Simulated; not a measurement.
# Run report: ZnAu, single-point calculation

- system: ZnAu (Pm-3m, 8 atoms in the cell)
- method: DFT, LDA, all-electron LAPW, scalar-relativistic, no spin polarisation

The structure derives from an entry of the Crystallography Open Database. It belongs to a series of runs on one base structure; here: ground state by LAPW. Figures and captions count atoms from 1; the log counts them from 0 in places.

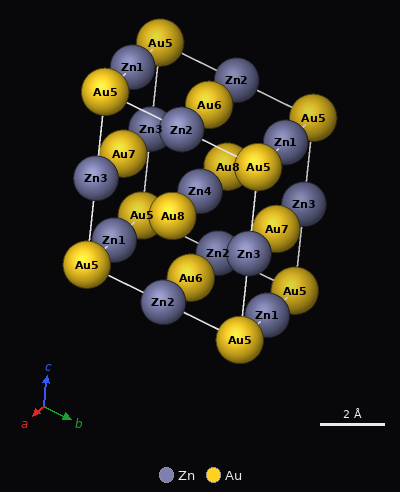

Fig. 1: The input geometry (spheres-only view of the cell of the calculation, seen slightly off an axis; atoms are numbered from 1 in the order of the input). An atom can appear more than once, as a periodic image.

Summary

```csv
quantity,value
outcome,converged
space group (tolerance 0.01 Å),Pm-3m (221)
electrons in bands (core shells apart),252
free energy,−2262965.9095 eV
Fermi energy,20.605 eV
pressure,−6.91 GPa
largest force (length of the vector),under 0.001 eV/Å
hardware,"2 threads of Arm Neoverse N1, 24 GiB of memory available, shared host"
wall time,2 min (CPU time 3.9 min)
peak memory,1 GiB
```

Spin–orbit coupling is left out, which matters for Au. The cell is under a tension of 6.9 GPa at this level, so it is not at its equilibrium volume.

The input
```yaml
crystal:
  lattice:
    - [-3.147, 3.147, 3.147]
    - [3.147, -3.147, 3.147]
    - [3.147, 3.147, -3.147]
  atoms:
    - { symbol: Zn, position: [0.5, 0.0, 0.0] }
    - { symbol: Zn, position: [0.0, 0.5, 0.0] }
    - { symbol: Zn, position: [0.0, 0.0, 0.5] }
    - { symbol: Zn, position: [0.5, 0.5, 0.5] }
    - { symbol: Au, position: [0.0, 0.0, 0.0] }
    - { symbol: Au, position: [0.5, 0.5, 0.0] }
    - { symbol: Au, position: [0.5, 0.0, 0.5] }
    - { symbol: Au, position: [0.0, 0.5, 0.5] }
kpoints:
  mp_grid: { grid: [6, 6, 6] }
scf:
  occupations: { method: fermi_dirac, width: 0.0816 }
hamiltonian:
  xc: lda
  pseudopotentials: { kind: all_electron, lapw: { basis_error: 0.001 } }
output:
  forces: true
  stress: true
  eigenvalues: true
```

Run as:
```bash
dft run input.yaml --threads 2 --pin off --max-ram 5120MiB --backend cpu --events-out ev --progress --plain --runs-dir out
```

What the program printed
```
LAPW: plane waves up to 8.374 Å⁻¹, error target 1.0e-3 eV per atom; small_component_spin mean_spin; Zn in spheres of 1.329 Å, 20 of its electrons in bands, Dirac shells []; Au in spheres of 1.396 Å, 43 of its electrons in bands, Dirac shells [] (how accurate: hamiltonian.pseudopotentials.lapw.basis_error, Limitations)
Engine: dft, aarch64-unknown-linux-gnu
Pseudopotentials: kind: all_electron
Pseudopotential: Zn, LAPW, valence charge 20, lapw/all_electron/scalar/gaussian/Zn, Koelling and Harmon's equation, gaussian nucleus
Pseudopotential: Au, LAPW, valence charge 43, lapw/all_electron/scalar/gaussian/Au, Koelling and Harmon's equation, gaussian nucleus
Functional definition: SPW92
  exchange = slater_x
  correlation = pw_c
Crystal: 8 atoms, lattice volume = 124.667 Å³
Basis set: ecut = 267.1596066184484 eV, 1253 PW (Γ), exchange–correlation at level 2
Bands: 152, of which v1, the nominal top of the filled ones, is band 126 counted from 1 (125 counted from 0)
Symmetry: 192 space group operations
Space group: Pm-3m (ITA 221), of the structure as read, at distance tolerance 5.0e-5 Å
k-points: 16 of 216
Non-local potential: Zn, projectors of the file, none
Non-local potential: Au, projectors of the file, none
Initial density: superposition of atomic densities (chi_scale 0.1, normalization cell, long waves kept (reshape's long-wave potential 0.00 eV rms))
Initial wavefunctions: plane waves of lowest kinetic energy (no species holds an atomic orbital)
Functional: x = slater, c = lda
iter 1 solved again at ethr=2.67e-4 eV; its pass at ethr=1.00e-1 eV (dr2=6.74e-1 eV) is discarded
SCF iter   1: F=—  HF=-2262968.039219 eV  |F-HF|=—  |Δ(HF+E_count)|=         —  Δρ=2.78e-2  dr2=6.75e-1  ethr=2.67e-4  ⟨swp⟩=2.8  Hψ=14987  notcnv=0
preconditioner: auto → Kerker (q_TF=auto, 3.068 Å⁻¹)  [metal: Δε(μ)=0.017 eV  Ē_g=14.233 eV  σ=0.082 eV  W_gap=0.05  n_scr=54 (ndim 8)  ℏωp=31.9 eV  f_vac=0.000  D(μ)=2.13/eV (n_scr^D=12)]
SCF iter   2: F=—  HF=-2262966.294135 eV  |F-HF|=—  |Δ(HF+E_count)|=    1.75e0  Δρ=9.60e-3  dr2=1.54e-1  ethr=2.67e-4  ⟨swp⟩=2.0  Hψ=7407  notcnv=0
SCF iter   3: F=—  HF=-2262965.952936 eV  |F-HF|=—  |Δ(HF+E_count)|=   3.41e-1  Δρ=8.81e-3  dr2=8.87e-2  ethr=6.11e-5  ⟨swp⟩=2.0  Hψ=7004  notcnv=0
SCF iter   4: F=—  HF=-2262965.922322 eV  |F-HF|=—  |Δ(HF+E_count)|=         —  Δρ=4.37e-3  dr2=2.37e-2  ethr=3.52e-5  ⟨swp⟩=2.0  Hψ=6987  notcnv=0
the basis was enlarged: its passes take 235.7 KiB over the memory plan, 2 of 2 planned eigensolver slots
SCF iter   5: F=—  HF=-2262965.910044 eV  |F-HF|=—  |Δ(HF+E_count)|=   1.23e-2  Δρ=3.26e-3  dr2=1.63e-2  ethr=9.39e-6  ⟨swp⟩=2.0  Hψ=6962  notcnv=0
SCF iter   6: F=—  HF=-2262965.909507 eV  |F-HF|=—  |Δ(HF+E_count)|=   5.38e-4  Δρ=1.62e-3  dr2=4.01e-3  ethr=6.48e-6  ⟨swp⟩=2.0  Hψ=6725  notcnv=0
iter 7 solved again at ethr=4.49e-8 eV; its pass at ethr=1.59e-6 eV (dr2=1.13e-4 eV) is discarded
SCF iter   7: F=—  HF=-2262965.909509 eV  |F-HF|=—  |Δ(HF+E_count)|=   2.44e-6  Δρ=3.29e-4  dr2=1.13e-4  ethr=4.49e-8  ⟨swp⟩=2.0  Hψ=11958  notcnv=0
SCF iter   8: F=—  HF=-2262965.909510 eV  |F-HF|=—  |Δ(HF+E_count)|=   4.52e-7  Δρ=8.90e-5  dr2=1.05e-5  ethr=4.49e-8  ⟨swp⟩=2.0  Hψ=7003  notcnv=0
SCF iter   9: F=—  HF=-2262965.909509 eV  |F-HF|=—  |Δ(HF+E_count)|=   1.38e-7  Δρ=2.45e-5  dr2=1.32e-6  ethr=4.16e-9  ⟨swp⟩=2.0  Hψ=7003  notcnv=0
SCF iter  10: F=—  HF=-2262965.909509 eV  |F-HF|=—  |Δ(HF+E_count)|=   1.38e-7  Δρ=8.60e-6  dr2=1.31e-7  ethr=5.22e-10  ⟨swp⟩=2.0  Hψ=7003  notcnv=0
SCF iter  11: F=-2262965.909509 eV  HF=-2262965.909509 eV  |F-HF|=1.54e-8  |Δ(HF+E_count)|=   3.17e-8  Δρ=1.57e-6  dr2=2.10e-9  ethr=5.20e-11  ⟨swp⟩=2.0  Hψ=7003  notcnv=0
SCF 1 converged in 11 iterations: F = -2262965.909509 eV  dr2 = 2.10e-9
```

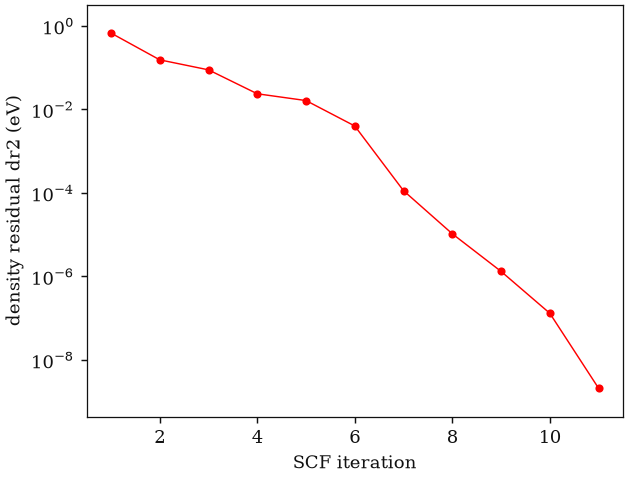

Fig. 2: Convergence of the self-consistent field: density residual dr2 against the SCF iteration. The residual falls at every step.

```
SCF converged after 11 iterations
Free energy (F): -2262965.909509 eV
Harris-Foulkes:  -2262965.909509 eV  (|F-HF|=1.54e-8)
Internal energy: -2262965.854566 eV  (E = F + TS)
E sigma→0 (E₀):  -2262965.882038 eV
Entropy (-TS):   -0.054943 eV (-6.868 meV/atom)
Fermi energy:    20.605196 eV
--- Per-component energies (eV) ---
  E_band       = -17910.919944
  E_kinetic    = 2554833.568285
  E_xc         = -46018.609293
  E_electrostatic = -4771780.813558  (all electrons and nuclei)
  E_smearing   = -0.054943  (= −TS)
  E_closure    = 0.000000  (closes the sum)
  E_atoms      = -2262938.832395  (free atoms, spherical and without spin; not in F)
  Σ components = -2262965.909509   (vs F -2262965.909509, Δ=0.00e0)
  Basis errors (estimates in eV, not in F): energy 2.7e-4 per atom: plane waves 2.3e-4 (1.2e-4 summed), levels above the bands 7.0e-67, relativity 5.4e-9, radial functions 3.4e-5, core shells 4.0e-8; eigenvalues (radial functions only) 3.8e-6; not estimated: angular momenta, meshes, grids; target (lapw.basis_error) 1.0e-3; muffin-tin radii Zn 1.329 Å, Au 1.396 Å
--- Forces (eV/Å), atoms counted from 1 ---
  atom   1  Zn     0.00000000    -0.00000000     0.00000000
  atom   2  Zn     0.00000000     0.00000000    -0.00000000
  atom   3  Zn     0.00000000    -0.00000000    -0.00000000
  atom   4  Zn    -0.00000000    -0.00000000     0.00000000
  atom   5  Au    -0.00000000     0.00000000    -0.00000000
  atom   6  Au     0.00000000    -0.00000000     0.00000000
  atom   7  Au     0.00000000     0.00000000    -0.00000000
  atom   8  Au    -0.00000000     0.00000000    -0.00000000
  max |Σ_I F_I| component: 6.76e-31 eV/Å
--- Stress (GPa, compression-positive) ---
       -6.910860       0.000000       0.000000
        0.000000      -6.910860      -0.000000
        0.000000      -0.000000      -6.910860
  P = ⅓ Tr σ = -6.9109 GPa (-69.109 kbar)
--- Band table (eV; the first three rows and the last of 16) ---
  k-point 0: bands = ["-302.6370", "-302.6370", "-302.6370", "-302.6370", "-302.6370", "-302.6370", "-302.6370", "-302.6370", "-302.6370", "-302.6370", "-302.6370", "-302.6370", "-302.6201", "-302.6201", "-302.6201", "-302.6201", "-302.6201", "-302.6201", "-302.6201", "-302.6201", "-105.0365", "-105.0363", "-105.0363", "-105.0363", "-85.7537", "-85.7518", "-85.7518", "-85.7518", "-59.6665", "-59.6665", "-59.6665", "-59.6665", "-59.6665", "-59.6665", "-59.6646", "-59.6646", "-59.6646", "-59.6643", "-59.6643", "-59.6643", "-58.8778", "-58.8778", "-58.8778", "-58.8778", "-58.8657", "-58.8657", "-58.8657", "-58.8656", "-58.8656", "-58.8656", "-58.8656", "-58.8656", "-58.8656", "-58.8656", "-58.8656", "-58.8656", "-58.8561", "-58.8561", "-58.8561", "-58.8561", "-58.8561", "-58.8561", "-58.8560", "-58.8560", "-58.8560", "-58.8559", "-58.8559", "-58.8559", "-37.0815", "-37.0815", "-37.0815", "-37.0815", "-37.0815", "-37.0815", "-37.0446", "-37.0446", "-37.0446", "-37.0385", "-37.0385", "-37.0385", "9.8725", "12.1747", "12.1747", "12.1747", "12.2501", "12.2501", "12.2501", "12.3778", "12.3778", "12.7215", "12.7215", "12.7215", "12.7215", "12.7215", "12.7215", "13.0534", "13.0534", "13.0534", "13.3873", "13.3873", "13.3873", "14.1046", "14.1046", "14.1046", "15.1244", "15.1244", "15.4938", "15.4938", "15.4938", "16.4801", "16.4801", "16.4801", "16.4801", "16.4801", "16.4801", "16.8305", "16.8305", "16.8305", "17.4241", "17.4241", "17.4241", "18.5470", "18.5470", "18.5470", "18.5470", "18.5470", "18.5470", "21.3311", "21.3311", "21.3311", "22.9712", "22.9712", "22.9712", "25.4523", "25.4523", "25.4523", "29.2016", "30.7822", "30.7822", "30.7822", "32.7317", "32.7317", "33.1538", "33.1538", "33.1538", "33.1538", "33.1538", "33.1538", "36.1194", "36.1194", "36.1194", "37.5302"]
  k-point 1: bands = ["-302.6370", "-302.6370", "-302.6370", "-302.6370", "-302.6370", "-302.6370", "-302.6370", "-302.6370", "-302.6370", "-302.6370", "-302.6370", "-302.6370", "-302.6201", "-302.6201", "-302.6201", "-302.6201", "-302.6201", "-302.6201", "-302.6201", "-302.6201", "-105.0365", "-105.0363", "-105.0363", "-105.0363", "-85.7536", "-85.7519", "-85.7518", "-85.7518", "-59.6665", "-59.6665", "-59.6663", "-59.6663", "-59.6663", "-59.6663", "-59.6647", "-59.6647", "-59.6646", "-59.6645", "-59.6645", "-59.6643", "-58.8778", "-58.8778", "-58.8778", "-58.8778", "-58.8657", "-58.8657", "-58.8657", "-58.8656", "-58.8656", "-58.8656", "-58.8656", "-58.8656", "-58.8656", "-58.8656", "-58.8656", "-58.8656", "-58.8561", "-58.8561", "-58.8561", "-58.8561", "-58.8561", "-58.8561", "-58.8560", "-58.8560", "-58.8560", "-58.8559", "-58.8559", "-58.8559", "-37.0816", "-37.0816", "-37.0792", "-37.0791", "-37.0786", "-37.0786", "-37.0472", "-37.0470", "-37.0442", "-37.0414", "-37.0414", "-37.0389", "10.1183", "12.2098", "12.2507", "12.2507", "12.3376", "12.3498", "12.3498", "12.4334", "12.4459", "12.7423", "12.7423", "12.7457", "12.7470", "12.7470", "12.7916", "13.0335", "13.0502", "13.0872", "13.3254", "13.3552", "13.3552", "14.0917", "14.1117", "14.1117", "15.1152", "15.1683", "15.3262", "15.4817", "15.4817", "16.0996", "16.0996", "16.1397", "16.1397", "16.3871", "16.4981", "16.6377", "16.6614", "16.8010", "16.8235", "17.1138", "17.1138", "17.2756", "18.7290", "18.7290", "18.7407", "18.7407", "19.3598", "22.0383", "22.1815", "22.1815", "23.3492", "23.3492", "24.1042", "24.5429", "24.9097", "25.9101", "30.1622", "30.1622", "30.4336", "30.8398", "32.5956", "32.5956", "32.7821", "32.7821", "32.8836", "32.8852", "33.3959", "33.4837", "35.0637", "35.0637", "35.2129", "38.0167"]
  k-point 2: bands = ["-302.6370", "-302.6370", "-302.6370", "-302.6370", "-302.6370", "-302.6370", "-302.6370", "-302.6370", "-302.6370", "-302.6370", "-302.6370", "-302.6370", "-302.6201", "-302.6201", "-302.6201", "-302.6201", "-302.6201", "-302.6201", "-302.6201", "-302.6201", "-105.0365", "-105.0364", "-105.0363", "-105.0363", "-85.7532", "-85.7523", "-85.7518", "-85.7518", "-59.6665", "-59.6665", "-59.6660", "-59.6660", "-59.6659", "-59.6659", "-59.6651", "-59.6650", "-59.6649", "-59.6649", "-59.6645", "-59.6644", "-58.8778", "-58.8778", "-58.8778", "-58.8778", "-58.8657", "-58.8657", "-58.8657", "-58.8657", "-58.8657", "-58.8656", "-58.8656", "-58.8656", "-58.8656", "-58.8656", "-58.8656", "-58.8656", "-58.8561", "-58.8561", "-58.8561", "-58.8561", "-58.8561", "-58.8561", "-58.8560", "-58.8560", "-58.8560", "-58.8560", "-58.8560", "-58.8559", "-37.0816", "-37.0816", "-37.0726", "-37.0723", "-37.0708", "-37.0708", "-37.0542", "-37.0538", "-37.0492", "-37.0492", "-37.0431", "-37.0400", "10.8155", "12.1935", "12.4269", "12.4269", "12.5406", "12.5601", "12.5903", "12.5903", "12.6343", "12.7950", "12.7950", "12.8107", "12.8186", "12.8186", "12.9610", "12.9771", "13.0503", "13.1430", "13.1486", "13.2449", "13.2449", "13.8120", "14.1668", "14.1668", "14.9707", "15.1149", "15.1274", "15.1274", "15.3152", "15.4256", "15.4256", "15.8838", "15.8838", "16.0209", "16.1072", "16.1332", "16.2002", "16.3260", "16.5508", "16.7250", "16.7627", "16.7627", "18.8275", "18.8275", "18.9750", "18.9750", "20.7010", "22.3296", "23.3725", "23.6580", "24.2274", "24.2274", "24.3681", "24.3681", "27.0568", "27.1219", "28.5508", "28.5508", "30.1158", "30.1158", "30.2828", "31.3468", "32.4792", "32.7039", "32.7039", "34.3059", "34.4411", "34.8870", "35.0008", "35.0008", "35.0342", "35.3978"]
  k-point 15: bands = ["-302.6370", "-302.6370", "-302.6370", "-302.6370", "-302.6370", "-302.6370", "-302.6370", "-302.6370", "-302.6370", "-302.6370", "-302.6370", "-302.6370", "-302.6201", "-302.6201", "-302.6201", "-302.6201", "-302.6201", "-302.6201", "-302.6201", "-302.6201", "-105.0364", "-105.0364", "-105.0364", "-105.0363", "-85.7527", "-85.7527", "-85.7527", "-85.7508", "-59.6666", "-59.6666", "-59.6666", "-59.6663", "-59.6663", "-59.6663", "-59.6644", "-59.6644", "-59.6644", "-59.6644", "-59.6644", "-59.6644", "-58.8779", "-58.8779", "-58.8779", "-58.8779", "-58.8657", "-58.8657", "-58.8657", "-58.8656", "-58.8656", "-58.8656", "-58.8656", "-58.8656", "-58.8656", "-58.8656", "-58.8656", "-58.8656", "-58.8562", "-58.8562", "-58.8562", "-58.8561", "-58.8561", "-58.8561", "-58.8560", "-58.8560", "-58.8560", "-58.8560", "-58.8560", "-58.8560", "-37.0854", "-37.0854", "-37.0854", "-37.0783", "-37.0783", "-37.0783", "-37.0416", "-37.0416", "-37.0416", "-37.0416", "-37.0416", "-37.0416", "12.7510", "12.7510", "12.7510", "12.7815", "12.7815", "12.7815", "12.8406", "12.8406", "12.8406", "13.0046", "13.0046", "13.0046", "13.0468", "13.0468", "13.0468", "13.0468", "13.0468", "13.0468", "13.2123", "13.2123", "13.2123", "13.3962", "13.3962", "14.1209", "14.1209", "14.1209", "14.7645", "14.7645", "14.7645", "15.0350", "15.0350", "15.0350", "15.6389", "15.6389", "15.6389", "15.6389", "15.6389", "15.6389", "16.6704", "16.6704", "16.6704", "17.4747", "17.4747", "18.1780", "18.1780", "18.1780", "21.7599", "23.9897", "24.2897", "24.2897", "24.2897", "26.4444", "26.4444", "26.4444", "31.0113", "31.0113", "31.0113", "31.6261", "31.6261", "31.6261", "31.6261", "31.6261", "31.6261", "31.6398", "31.6398", "31.6398", "31.6398", "31.6398", "31.6398", "31.8588", "31.8588", "31.8588"]
```
